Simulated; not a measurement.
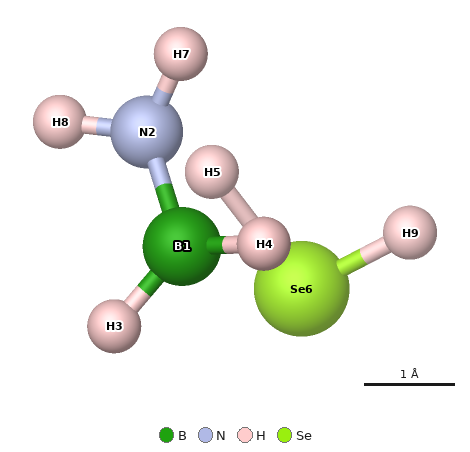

The input geometry (ball-and-stick view, seen at a tilt; atoms are numbered from 1 in the order of the input). Bond lengths as drawn: B–H 1.17 Å, B–N 1.49 Å, H–N 1.01 Å and H–Se 1.43 to 1.74 Å.

**Run report: BNH₆Se, geometry relaxation**

BNH₆Se, computed with RKS PBE0-D4/def2-SVP.

The input holds or restrains some coordinates. Figures and captions count atoms from 1; the log counts them from 0 in places.

### Input file
```yaml
crystal:
  periodic: [false, false, false]
  atoms:
    - {symbol: B, position_ang: [-0.765500, -0.487200, 0.335700]}
    - {symbol: N, position_ang: [-0.139100, 0.839400, 0.597600]}
    - {symbol: H, position_ang: [-1.806600, -0.502000, -0.188100]}
    - {symbol: H, position_ang: [-0.319700, -1.414200, 0.885200]}
    - {symbol: H, position_ang: [0.541500, 0.615100, -0.525100]}
    - {symbol: Se, position_ang: [0.809200, -0.505700, -1.827900]}
    - {symbol: H, position_ang: [0.491400, 0.929600, 1.382600]}
    - {symbol: H, position_ang: [-0.712200, 1.666100, 0.496500]}
    - {symbol: H, position_ang: [1.900900, -1.141100, -1.156500]}
basis:
  gaussian: {orbitals: def2-SVP}
hamiltonian: {xc: pbe0, dispersion: d4}
relax: {f_tol: 0.04, max_steps: 150, escape_saddle: false, constraints: [{distance: [0, 5]}, {distance: [1, 4]}, {distance: [0, 1]}, {distance: [4, 5]}]}
```

Run on 4 threads of Arm Neoverse V2, 23 GiB of memory available, shared host.

Launch command:
```bash
dft run in.yaml --threads 4 --pin off --events-out ev --progress --plain --max-ram 9574MiB
```

### Output
```
Functional definition: PBE0
  name "PBE0"
  cite "Adamo & Barone, J. Chem. Phys. 110, 6158 (1999) doi:10.1063/1.478522"
  cite "Perdew, Burke & Ernzerhof, Phys. Rev. Lett. 77, 3865 (1996) doi:10.1103/PhysRevLett.77.3865"
  parent pbe
  parameter a = 0.25
  parameter kappa = 0.804
  parameter beta = 0.06672455060314922
  exchange = (1 - a)*pbe_x(kappa = kappa, mu = beta*pi^2/3) + a*exact_x
  correlation = pbe_c(beta = beta)
986 factors; integrals over basis functions are off by at most 3.4e-4 eV
mean field evaluation 1: about -67589.3879 eV, gradient 4.2e1 eV
mean field evaluation 2: about -67586.0293 eV, gradient 5.6e1 eV
mean field evaluation 4: about -67593.1943 eV, gradient 2.1e0 eV
mean field evaluation 8: about -67593.2239 eV, gradient 6.4e-2 eV
mean field evaluation 16: about -67593.2239 eV, gradient 6.5e-5 eV
mean field -67593.22387247 eV, -2484.0051609804 hartree, gradient 6.5e-5 eV, S^2 0.000000; 0 other end points of the search recorded, 0 dependent functions left out
the calculation of the forces begins
reference -67593.22389502 eV, -2484.0051618091 hartree; 26, 26 occupied and 64, 64 virtual orbitals, 986 factors
relax step   1: F+E_penalty+E_count = -67593.34783852 eV  Δ(F+E_penalty+E_count) = +0.000e0 eV  max|allowed force component| = 9.230e-1 eV/Å  Δτ_max = 0.0000 Å  (25 SCF iters, accepted)
  distance B 0 - Se 5 held at 2.676039 Å   reaction = +6.6622e-1 eV/Å
  distance N 1 - H 4 held at 1.331909 Å   reaction = -1.6221e-1 eV/Å
  distance B 0 - N 1 held at 1.490247 Å   reaction = +6.4460e-2 eV/Å
  distance H 4 - Se 5 held at 1.739294 Å   reaction = -1.5520e-1 eV/Å
these checks for a lower state are left out or cut short: starts, cluster_reference, orbital_swaps, neighbouring_geometries, increment
986 factors; integrals over basis functions are off by at most 3.5e-4 eV
mean field -67593.27988551 eV, -2484.0072194218 hartree, gradient 7.9e-6 eV, S^2 0.000000; 0 other end points of the search recorded, 0 dependent functions left out
the calculation of the forces begins
reference -67593.27990813 eV, -2484.0072202531 hartree; 26, 26 occupied and 64, 64 virtual orbitals, 986 factors
relax step   2: F+E_penalty+E_count = -67593.40351621 eV  Δ(F+E_penalty+E_count) = -5.568e-2 eV  max|allowed force component| = 2.051e-1 eV/Å  Δτ_max = 0.0667 Å  (30 SCF iters, accepted)
  distance B 0 - Se 5 held at 2.676039 Å   reaction = +3.9626e-1 eV/Å
  distance N 1 - H 4 held at 1.331909 Å   reaction = -8.0444e-2 eV/Å
  distance B 0 - N 1 held at 1.490247 Å   reaction = -3.6068e-1 eV/Å
  distance H 4 - Se 5 held at 1.739294 Å   reaction = -4.7116e-2 eV/Å
these checks for a lower state are left out or cut short: starts, cluster_reference, orbital_swaps, neighbouring_geometries, increment
986 factors; integrals over basis functions are off by at most 3.5e-4 eV
mean field -67593.28799297 eV, -2484.0075173656 hartree, gradient 8.4e-6 eV, S^2 0.000000; 0 other end points of the search recorded, 0 dependent functions left out
the calculation of the forces begins
reference -67593.28801560 eV, -2484.0075181973 hartree; 26, 26 occupied and 64, 64 virtual orbitals, 986 factors
relax step   3: F+E_penalty+E_count = -67593.41171192 eV  Δ(F+E_penalty+E_count) = -8.196e-3 eV  max|allowed force component| = 6.930e-2 eV/Å  Δτ_max = 0.0457 Å  (30 SCF iters, accepted)
  distance B 0 - Se 5 held at 2.676039 Å   reaction = +4.6383e-1 eV/Å
  distance N 1 - H 4 held at 1.331909 Å   reaction = -2.0893e-1 eV/Å
  distance B 0 - N 1 held at 1.490247 Å   reaction = -4.8599e-1 eV/Å
  distance H 4 - Se 5 held at 1.739294 Å   reaction = -1.1628e-1 eV/Å
these checks for a lower state are left out or cut short: starts, cluster_reference, orbital_swaps, neighbouring_geometries, increment
986 factors; integrals over basis functions are off by at most 3.5e-4 eV
mean field evaluation 32: about -67593.2884 eV, gradient 3.7e-1 eV
mean field -67593.28866210 eV, -2484.0075419554 hartree, gradient 1.0e-5 eV, S^2 0.000000; 0 other end points of the search recorded, 0 dependent functions left out
the calculation of the forces begins
reference -67593.28868472 eV, -2484.0075427868 hartree; 26, 26 occupied and 64, 64 virtual orbitals, 986 factors
relax step   4: F+E_penalty+E_count = -67593.41238565 eV  Δ(F+E_penalty+E_count) = -6.737e-4 eV  max|allowed force component| = 1.402e-2 eV/Å  Δτ_max = 0.0065 Å  (25 SCF iters, accepted)
```

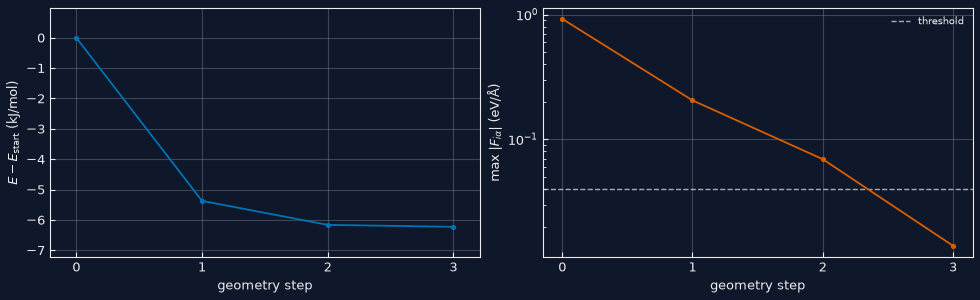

Progress of the restrained relaxation, step by step (the first geometry is step 0 here and step 1 in the log).

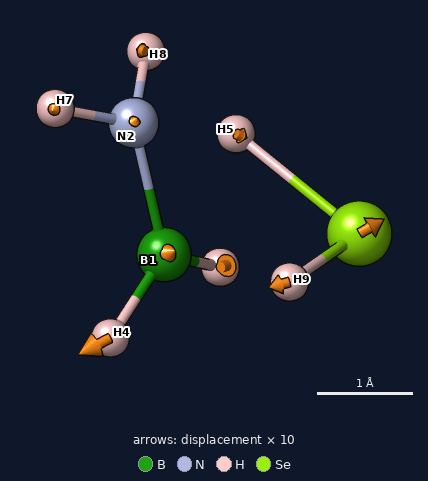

The starting structure with the displacements as orange arrows, magnified 10 times (ball-and-stick view, seen at a tilt). The two geometries are laid on each other by the best rigid fit. The energy falls by 6.23 kJ/mol in 3 geometry steps. Largest force component: 0.92 eV/Å at the start, 0.014 eV/Å at the end. The atom that moves furthest after the best rigid fit is H4 (0.041 Å). By element the largest moves are H 0.041 Å, Se 0.032 Å, B 0.021 Å, N 0.009 Å. Among the contacts that change: Se6–H9 1.430 → 1.471 Å, B1–H3 1.166 → 1.204 Å, N2–H7 1.011 → 1.017 Å. (Atoms are counted from 1 in the order of the input.)

```
  distance B 0 - Se 5 held at 2.676039 Å   reaction = +4.5450e-1 eV/Å
  distance N 1 - H 4 held at 1.331909 Å   reaction = -1.9039e-1 eV/Å
  distance B 0 - N 1 held at 1.490247 Å   reaction = -4.6647e-1 eV/Å
  distance H 4 - Se 5 held at 1.739294 Å   reaction = -1.0176e-1 eV/Å
986 factors; integrals over basis functions are off by at most 3.5e-4 eV
mean field -67593.28866210 eV, -2484.0075419554 hartree, gradient 1.0e-5 eV, S^2 0.000000; 1 other end points of the search recorded, 0 dependent functions left out
the calculation of the forces begins
reference -67593.28868472 eV, -2484.0075427868 hartree; 26, 26 occupied and 64, 64 virtual orbitals, 986 factors
Total energy: -67593.41240828 eV, -2484.0120895437 hartree
Atom 0 at    -0.749979    -0.484850     0.321928 Å, force     0.085025    -0.419835    -0.448164 eV/Å
Atom 1 at    -0.132457     0.843938     0.593638 Å, force     0.097214     0.456017     0.239596 eV/Å
Atom 2 at    -1.833122    -0.494416    -0.203343 Å, force    -0.003964     0.002849     0.005188 eV/Å
Atom 3 at    -0.310396    -1.433292     0.920460 Å, force    -0.005781     0.006770    -0.008669 eV/Å
Atom 4 at     0.532401     0.610883    -0.536686 Å, force     0.078168     0.030689    -0.089886 eV/Å
Atom 5 at     0.806180    -0.489990    -1.855119 Å, force    -0.245041    -0.068157     0.291541 eV/Å
Atom 6 at     0.500549     0.925780     1.385096 Å, force    -0.000115    -0.008072     0.003154 eV/Å
Atom 7 at    -0.719726     1.669798     0.507299 Å, force    -0.004907    -0.002771     0.003386 eV/Å
Atom 8 at     1.906450    -1.147850    -1.133272 Å, force    -0.000600     0.002510     0.003854 eV/Å
Dipole moment:     0.008405     0.585726     0.701259 e Å
```

### Trajectory as extended XYZ (Å, eV, eV/Å), 4 frames, from step=1 to step=4
```
9
Properties=species:S:1:pos:R:3:forces:R:3 step=1 energy=-67593.34784
B    -0.7655   -0.4872    0.3357    0.7464   0.3259  -0.5888
N    -0.1391    0.8394    0.5976    0.0683   0.3070   0.0965
H    -1.8066   -0.5020   -0.1881   -0.9230   0.0213  -0.4104
H    -0.3197   -1.4142    0.8852    0.3282  -0.7554   0.5628
H     0.5415    0.6151   -0.5251    0.0373  -0.0801  -0.0727
Se    0.8092   -0.5057   -1.8279   -0.9644   0.4089  -0.3133
H     0.4914    0.9296    1.3826    0.1584  -0.0077   0.2254
H    -0.7122    1.6661    0.4965   -0.1826   0.2162  -0.0050
H     1.9009   -1.1411   -1.1565    0.7314  -0.4360   0.5056
9
Properties=species:S:1:pos:R:3:forces:R:3 step=2 energy=-67593.40352
B    -0.7421   -0.4939    0.3121    0.0862  -0.1947  -0.2777
N    -0.1324    0.8366    0.5927    0.2099   0.4353   0.1544
H    -1.8232   -0.4957   -0.1938   -0.2051  -0.0265  -0.1796
H    -0.3352   -1.4212    0.9497    0.1421  -0.1979  -0.0095
H     0.5437    0.6034   -0.5309    0.0255   0.0978  -0.0766
Se    0.8110   -0.4775   -1.8671   -0.3739  -0.0418   0.2880
H     0.4934    0.9227    1.3880    0.0181  -0.0142   0.0443
H    -0.7163    1.6623    0.4955   -0.0375   0.0289  -0.0096
H     1.9010   -1.1367   -1.1461    0.1346  -0.0869   0.0663
9
Properties=species:S:1:pos:R:3:forces:R:3 step=3 energy=-67593.41171
B    -0.7524   -0.4830    0.3242    0.1353  -0.4894  -0.4489
N    -0.1333    0.8452    0.5952    0.0648   0.4706   0.2375
H    -1.8332   -0.4952   -0.2076    0.0080   0.0120   0.0331
H    -0.3061   -1.4355    0.9174   -0.0507   0.0693  -0.0256
H     0.5272    0.6146   -0.5381    0.1105   0.0003  -0.0764
Se    0.8064   -0.4915   -1.8510   -0.2419  -0.0684   0.2644
H     0.5021    0.9272    1.3849   -0.0012  -0.0121  -0.0035
H    -0.7197    1.6718    0.5098   -0.0091  -0.0045   0.0105
H     1.9089   -1.1536   -1.1349   -0.0158   0.0223   0.0091
9
Properties=species:S:1:pos:R:3:forces:R:3 step=4 energy=-67593.41239
B    -0.7500   -0.4849    0.3219    0.0850  -0.4198  -0.4482
N    -0.1325    0.8439    0.5936    0.0972   0.4560   0.2396
H    -1.8331   -0.4944   -0.2033   -0.0040   0.0028   0.0052
H    -0.3104   -1.4333    0.9205   -0.0058   0.0068  -0.0087
H     0.5324    0.6109   -0.5367    0.0782   0.0307  -0.0899
Se    0.8062   -0.4900   -1.8551   -0.2450  -0.0682   0.2915
H     0.5005    0.9258    1.3851   -0.0001  -0.0081   0.0032
H    -0.7197    1.6698    0.5073   -0.0049  -0.0028   0.0034
H     1.9064   -1.1479   -1.1333   -0.0006   0.0025   0.0039
```

### Summary

| quantity | value |
| --- | --- |
| outcome | converged under the restraints of the input |
| total energy | −67593.4124 eV |
| mean-field energy | −67593.2887 eV |
| dispersion energy | −0.1237 eV |
| SCF solution under orbital rotations | stable |
| largest force (length of the vector) at the end, held atoms and coordinates included | 0.620 eV/Å |
| dipole moment | 4.39 D |
| wall time | 6 s (CPU time 18 s) |
| peak memory | 0.19 GiB |
